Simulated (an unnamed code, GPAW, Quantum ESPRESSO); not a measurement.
# HgSe: valence-band photoemission, part 6 of 8

What would valence photoemission of HgSe look like, and what sets its shape? Spin–orbit coupling is left out of the bands throughout.

unnamed code, Quantum ESPRESSO 7.5 and GPAW 26.7.0; DFT, LDA, plane-wave PAW, default files, scalar-relativistic (the session's first sound run).

So far. Step 3 (Quantum ESPRESSO: self-consistent run): The run ends at a pressure of -0.21 GPa. Step 6 (Quantum ESPRESSO: bands): Of the bands kept, 1 crosses the Fermi level on this path.

### Step 7. The same cell in GPAW

This step: DFT, LDA, PAW datasets of GPAW, plane waves, scalar-relativistic (GPAW 26.7.0).

GPAW, with its own PAW datasets and plane waves, is a further check on the main run's cell.

The input, run.py:

```python
import json
import numpy as np
from ase import Atoms
from ase.parallel import paropen
from gpaw import GPAW, PW, FermiDirac, Mixer, MixerDif, setup_paths

atoms = Atoms(['Hg', 'Se'],
              cell=[[0.0, 3.039, 3.039], [3.039, 0.0, 3.039], [3.039, 3.039, 0.0]],
              scaled_positions=[[0.0, 0.0, 0.0], [0.75, 0.75, 0.75]],
              pbc=(True, True, True))
params = dict(mode=PW(420),
              xc='LDA',
              kpts={'size': (8, 8, 8), 'gamma': True},
              occupations=FermiDirac(0.02),
              nbands=-8,
              maxiter=200,
              txt='gs.txt')
atoms.calc = calc = GPAW(**params)
atoms.get_potential_energy()
ef = calc.get_fermi_level()
nk, ns = len(calc.get_ibz_k_points()), calc.get_number_of_spins()
out = dict(free=atoms.get_potential_energy(force_consistent=True), ef=ef, nel=calc.get_number_of_electrons(), cell=atoms.cell[:], frac=atoms.get_scaled_positions(wrap=False),
           eig=[[calc.get_eigenvalues(k, s) for k in range(nk)] for s in range(ns)], forces=atoms.get_forces(apply_constraint=False))
dense = calc.fixed_density(kpts={'size': (12, 12, 12), 'gamma': True}, txt='dos.txt')
out['eig_dense'] = [[dense.get_eigenvalues(k, s) for k in range(len(dense.get_ibz_k_points()))] for s in range(ns)]
dos = dense.dos(shift_fermi_level=False)
e = ef + np.arange(-30, 12, 0.05)
out['e'], out['dos'] = e - ef, dos.raw_dos(e, width=0.1)
kpts = [[0.0, 0.0, 0.0], [-0.033333, -0.033333, 0.0], [-0.066667, -0.066667, 0.0], [-0.1, -0.1, 0.0], ..., [-0.5, -0.5, 0.0]]  # list cut here
bands = calc.fixed_density(kpts=kpts, symmetry='off', txt='bands.txt', convergence={'bands': -2})
out['band_e'] = [[bands.get_eigenvalues(k, s) for k in range(len(kpts))] for s in range(ns)]
with paropen('out.json', 'w') as f:
    json.dump(out, f, default=lambda a: a.tolist())
```

Launch:

```bash
OMP_NUM_THREADS=1 mpirun -n 4 gpaw python run.py > run.log
```

Output:

```text
__  _  _
 | _ |_)|_||  |
 |__||  | ||/\| - 26.7.0

units:  Angstrom and eV
cores:  4
OpenMP: True

Versions:

Paths:

Git-hashes:

OMP_NUM_THREADS: 1

Environment variables:
  GPAW_CPUPY:          False
  GPAW_DEBUG:          False
  GPAW_MPI_BACKEND:    cgpaw
  GPAW_MPI_OPTIONS:    None
  GPAW_NO_C_EXTENSION: False
  GPAW_NO_GPU_MPI:     False
  GPAW_TRACE:          False
  GPAW_USE_GPUS:       False

Input parameters:
  mode=PW(ecut=420.0),
  kpts=MonkhorstPack(size=(8, 8, 8), gamma=True),
  maxiter=200,
  nbands=-8,
  occupations=Occupations(name='fermi-dirac', width=0.02, fixmagmom=False),
  xc=XC(name='LDA')

Diagonalizing LCAO Hamiltonian
Converting LCAO to pw mode

                     Se

       Hg

Atoms  # Å, Bohr magnetons
|   | symbol |        x |        y |        z |    initial magnetic moments |
|---|--------|----------|----------|----------|-----------------------------|
| 0 |     Hg | 0.000000 | 0.000000 | 0.000000 | ( 0.0000,  0.0000,  0.0000) |
| 1 |     Se | 4.558500 | 4.558500 | 4.558500 | ( 0.0000,  0.0000,  0.0000) |

Unit cell  # Å
| periodic |        x |        y |        z |  lengths |    angles |
|----------|----------|----------|----------|----------|-----------|
|      yes | 0.000000 | 3.039000 | 3.039000 | 4.297795 | 60.000000 |
|      yes | 3.039000 | 0.000000 | 3.039000 | 4.297795 | 60.000000 |
|      yes | 3.039000 | 3.039000 | 0.000000 | 4.297795 | 60.000000 |

Number of symmetries: 24
Symmetry operations  # r_c * U_cc + t_c -> r_c
|    | kind |            matrix            |
|----|------|------------------------------|
|  0 |  E   |  1, 0, 0,  0, 1, 0,  0, 0, 1 |
|  1 |  σ   |  1, 0, 0,  0, 0, 1,  0, 1, 0 |
|  2 |  σ   |  1, 0,-1,  0, 1,-1,  0, 0,-1 |
|  3 |  C3  |  1, 0,-1,  0, 0,-1,  0, 1,-1 |
|  4 |  C3  |  1,-1, 0,  0,-1, 1,  0,-1, 0 |
|  5 |  σ   |  1,-1, 0,  0,-1, 0,  0,-1, 1 |
|  6 |  σ   |  0, 1, 0,  1, 0, 0,  0, 0, 1 |
|  7 |  C3  |  0, 1, 0,  0, 0, 1,  1, 0, 0 |
|  8 |  C2  |  0, 1,-1,  1, 0,-1,  0, 0,-1 |
|  9 |  S4  |  0, 1,-1,  0, 0,-1,  1, 0,-1 |
| 10 |  C3  |  0, 0, 1,  1, 0, 0,  0, 1, 0 |
| 11 |  σ   |  0, 0, 1,  0, 1, 0,  1, 0, 0 |
| 12 |  S4  |  0, 0,-1,  1, 0,-1,  0, 1,-1 |
| 13 |  C3  |  0, 0,-1,  0, 1,-1,  1, 0,-1 |
| 14 |  S4  |  0,-1, 1,  1,-1, 0,  0,-1, 0 |
| 15 |  C2  |  0,-1, 1,  0,-1, 0,  1,-1, 0 |
| 16 |  C3  |  0,-1, 0,  1,-1, 0,  0,-1, 1 |
| 17 |  S4  |  0,-1, 0,  0,-1, 1,  1,-1, 0 |
| 18 |  S4  | -1, 1, 0, -1, 0, 1, -1, 0, 0 |
| 19 |  C3  | -1, 1, 0, -1, 0, 0, -1, 0, 1 |
| 20 |  C3  | -1, 0, 1, -1, 1, 0, -1, 0, 0 |
| 21 |  S4  | -1, 0, 1, -1, 0, 0, -1, 1, 0 |
| 22 |  σ   | -1, 0, 0, -1, 1, 0, -1, 0, 1 |
| 23 |  C2  | -1, 0, 0, -1, 0, 1, -1, 1, 0 |

BZ-sampling:
  Number of BZ points: 512
  Number of IBZ points: 29

  Monkhorst-Pack size: [8, 8, 8]
  Monkhorst-Pack shift: [0.0625, 0.0625, 0.0625]

K-points  # in reciprocal-cell coordinates
|     |                                coordinates |     weight |
|-----|--------------------------------------------|------------|
|   0 | (  0.00000000,   0.00000000,   0.00000000) | 0.00195312 |
|   1 | (  0.12500000,   0.12500000,   0.00000000) | 0.01171875 |
|   2 | (  0.12500000,   0.12500000,   0.12500000) | 0.01562500 |
|   3 | (  0.25000000,   0.12500000,   0.12500000) | 0.02343750 |
|   4 | (  0.25000000,   0.25000000,   0.00000000) | 0.01171875 |
|   5 | (  0.25000000,   0.25000000,   0.12500000) | 0.04687500 |
|   6 | (  0.25000000,   0.25000000,   0.25000000) | 0.01562500 |
|   7 | (  0.37500000,   0.25000000,  -0.37500000) | 0.04687500 |
|   8 | (  0.37500000,   0.25000000,   0.12500000) | 0.04687500 |
|   9 | (  0.37500000,   0.25000000,   0.25000000) | 0.04687500 |
| ... |                                            |            |
|  28 | (  0.50000000,   0.50000000,   0.50000000) | 0.00781250 |

Plane wave coefficients: 1121
Cutoff: 420.0 eV

Spin-components: 1 (collinear spins)
Bands:           20
Projectors:      11
Spin-degeneracy: 2
Datatype:        complex128

  Storage: CPU
  Wave functions: 9_901_760 bytes (2_475_440 per core)
  Projectors: 10_891_936 bytes (2_722_984 per core)

Parallelization:
  kpt:    4
  domain: 1
  band:   1

Density:
  Valence electrons: 24.0
  Components: 1
  Grid points: [21 21 21]
  Charge: 0.0  # |e|

Potential:
  Grid points: [21 21 21]

species:
  Hg:
    name:    Mercury
    Z:       80.0
    valence: 18
    core:    62
    charge:  0.0  # [|e|]
    file:    Hg.LDA.gz
    compensation charges:
      type: gauss
      rc: 0.41  # [Å]
      lmax: 2
    cutoffs:
      filter: 2.17  # [Å]
      core: 2.06  # [Å]
    projectors
    | kind |    occ | energy [eV] | rcut [Å] |
    |------|--------|-------------|----------|
    |   6s |  2.000 |      -7.094 |    1.307 |
    |   5p |  6.000 |     -66.817 |    1.291 |
    |   6p |  0.000 |      -1.195 |    1.291 |
    |   5d | 10.000 |     -10.099 |    1.302 |
    |    s |        |      20.118 |    1.307 |
    |    d |        |      17.112 |    1.302 |

    Using partial waves for Hg as LCAO basis

  Se:
    name:    Selenium
    Z:       34.0
    valence: 6
    core:    28
    charge:  0.0  # [|e|]
    file:    Se.LDA.gz
    compensation charges:
      type: gauss
      rc: 0.27  # [Å]
      lmax: 2
    cutoffs:
      filter: 1.77  # [Å]
      core: 2.67  # [Å]
    projectors
    | kind |    occ | energy [eV] | rcut [Å] |
    |------|--------|-------------|----------|
    |   4s |  2.000 |     -17.472 |    0.847 |
    |   4p |  4.000 |      -6.656 |    1.005 |
    |    s |        |       9.739 |    0.847 |
    |    p |        |      20.555 |    1.005 |
    |    d |        |       0.000 |    0.847 |

    Using partial waves for Se as LCAO basis

Reference energy: -598882.134720  # eV

eigensolver:
  PPCG
  Converge bands: occupied
  niter=2

density mixing:
  MSR1-Mixer
  Pratt-step length: 0.05
  Maximum mixing coefficient: 0.75
  Old densities: 10
  SVD Regularization: 0.005
  Good broyden scale: 1.0
  Trust region scale: 1.0
  Backstep threshold: 4.0
  History deletion threshold: 6.0
  Fourier metric: weight=20.0, sigma=0.015

occupation numbers:
  Fermi-Dirac:
    width: 0.0200  # eV

poisson solver:
  ecut: 3360.0  # eV

xc functional:
  name: None

convergence criteria:
- Maximum [total energy] change in last 3 cyles: 0.0005 eV / valence electron
- Maximum integral of absolute [dens]ity change: 0.0001 electrons / valence electron
- Maximum integral of absolute [eigenst]ate change: 4e-08 eV^2 / valence electron
maximum number of iterations: 200

SCF iterations
|iter     |      energy | eigst |  dens |
|---------|-------------|-------|-------|
|iter:   1|   -6.473181 | -0.23 |       |
|iter:   2|   -6.414801 | -2.31 | -1.40 |
|iter:   3|   -6.252571 | -2.12 | -1.44 |
|iter:   4|   -6.259974 | -2.88 | -1.91 |
|iter:   5|   -6.262937c| -3.51 | -2.30 |
|iter:   6|   -6.263060c| -5.24 | -3.37 |
|iter:   7|   -6.263074c| -5.74 | -3.75 |
|iter:   8|   -6.263074c| -7.36 | -4.52c|
|iter:   9|   -6.263075c| -7.86c| -5.15c|

Converged in 9 steps
Energy contributions relative to reference atoms: (reference = -598882.134720)

Energy contributions:
  Kinetic:          29.114726
  Coulomb:         -23.974867
  Zero:             -2.249132
  External:          0.000000
  Xc:               -9.153726
  Entropy:          -0.000151
  Spinorbit:         0.000000
  ----------------------------
  Free energy:      -6.263150
  Extrapolated:     -6.263075

dipole moment: (-17.587040, -17.587040, -17.587040)  # |e|*Ang

Fermi level: 4.158
Eigenvalues  # (at kpt = [0.000, 0.000, 0.000])
| band index |      eig [eV] | occ [0-2] |
|------------|---------------|-----------|
|          0 |       -58.940 |     2.000 |
|        ... |               |           |
|          5 |        -3.140 |     2.000 |
|          6 |        -3.140 |     2.000 |
|          7 |        -2.413 |     2.000 |
|          8 |        -2.413 |     2.000 |
|          9 |         3.093 |     2.000 |
|         10 |         4.144 |     1.335 |
|         11 |         4.144 |     1.335 |
|         12 |         4.144 |     1.335 |
|         13 |         9.550 |     0.000 |
|         14 |         9.550 |     0.000 |
|         15 |         9.550 |     0.000 |
|         16 |        12.463 |     0.000 |
|         17 |        15.489 |     0.000 |
|         18 |        15.489 |     0.000 |
|         19 |        15.811 |     0.000 |

No gap
No difference between direct/indirect transitions

Forces  # eV/Ang
|        x |        y |       z |
|----------|----------|---------|
| -0.00000 |  0.00000 | 0.00000 |  # Hg   0
| -0.00000 | -0.00000 | 0.00000 |  # Se   1

  Forces:  0.016  #

Max RSS: 226.566  # MiB
```

This step gave:

```yaml
free_energy: -6.263 eV
fermi_energy: 4.158 eV
dos_at_the_fermi_level: 0.086 states/eV/cell
```

Electronic bands along the path, in eV, zero at the Fermi level; # counts the bands kept:

| point | #5 | #6 | #7 | #8 | #9 | #10 | #11 | #12 |
| --- | --- | --- | --- | --- | --- | --- | --- | --- |
| Γ | -6.57 | -1.06 | -0.01 | -0.01 | -0.01 | 5.39 | 5.39 | 5.39 |
| X | -6.20 | -5.14 | -2.35 | -2.35 | 2.74 | 2.79 | 8.22 | 9.71 |
| U | -6.03 | -5.30 | -2.97 | -1.93 | 2.86 | 4.35 | 7.72 | 8.12 |
| jump to K | -6.03 | -5.30 | -2.97 | -1.93 | 2.86 | 4.35 | 7.72 | 8.12 |
| Γ | -6.57 | -1.06 | -0.01 | -0.01 | -0.01 | 5.39 | 5.39 | 5.39 |
| L | -6.24 | -5.57 | -1.00 | -1.00 | 1.02 | 6.16 | 6.16 | 6.76 |
| W | -5.95 | -5.33 | -2.81 | -2.49 | 3.62 | 4.96 | 5.92 | 7.25 |
| X | -6.20 | -5.14 | -2.35 | -2.35 | 2.74 | 2.79 | 8.22 | 9.71 |

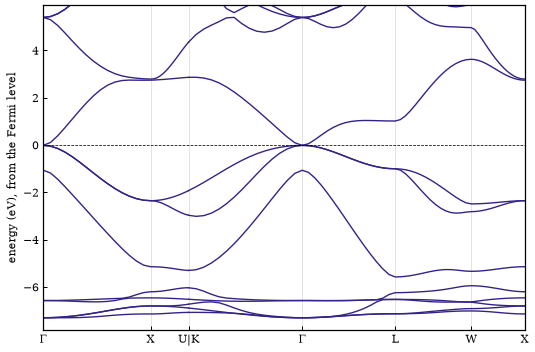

Electronic bands along the path.

The DOS has structure finer than the step of the table below, so its rows give means over 1 eV, whole bins alone (the curve runs from -14.7 to 7.9 eV). Peaks (eV: height): -13.0: 5.93, -7.1: 15.4, -6.6: 13.8, -5.2: 2.51, -1.9: 2.28, 6.1: 2.86.

The DOS by E, zero at the Fermi level; means over each step:

| E (eV) | DOS (states/eV/cell) |
| --- | --- |
| -14 | 0.0215 |
| -13 | 1.98 |
| -12 | 0 |
| -11 | 0 |
| -10 | 0 |
| -9 | 0 |
| -8 | 4.0e-4 |
| -7 | 7.89 |
| -6 | 2.13 |
| -5 | 1.28 |
| -4 | 0.431 |
| -3 | 0.854 |
| -2 | 1.84 |
| -1 | 1.39 |
| 0 | 0.202 |
| 1 | 0.308 |
| 2 | 0.606 |
| 3 | 1.22 |
| 4 | 0.569 |
| 5 | 1.15 |
| 6 | 1.89 |
| 7 | 1.27 |

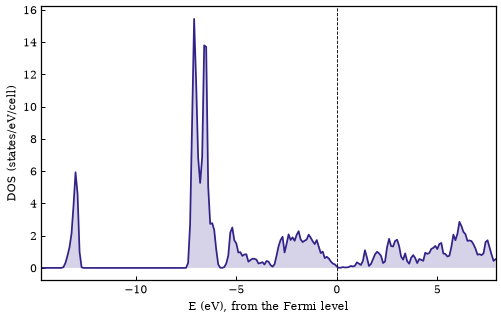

DOS, plotted against E.

[end of part 6 of 8]

[Logs are printed without paths, hosts, clocks, repeated set-up lines and the standing remarks that a program may print on its own settings, such as how far it seeks lower states.]

[Hosts, paths, dates, database ids (printed as entryN), source tags and the programs' standing remarks are cut or masked in the printed files.]

[Maps of the electrostatic potential energy from the unnamed code leave out the sawtooth potential of an applied field or a dipole correction, so their vacuum need not be flat; work functions include it.]

[Peak lists hold at most the 14 tallest peaks of each spectrum; further lines can be left out.]
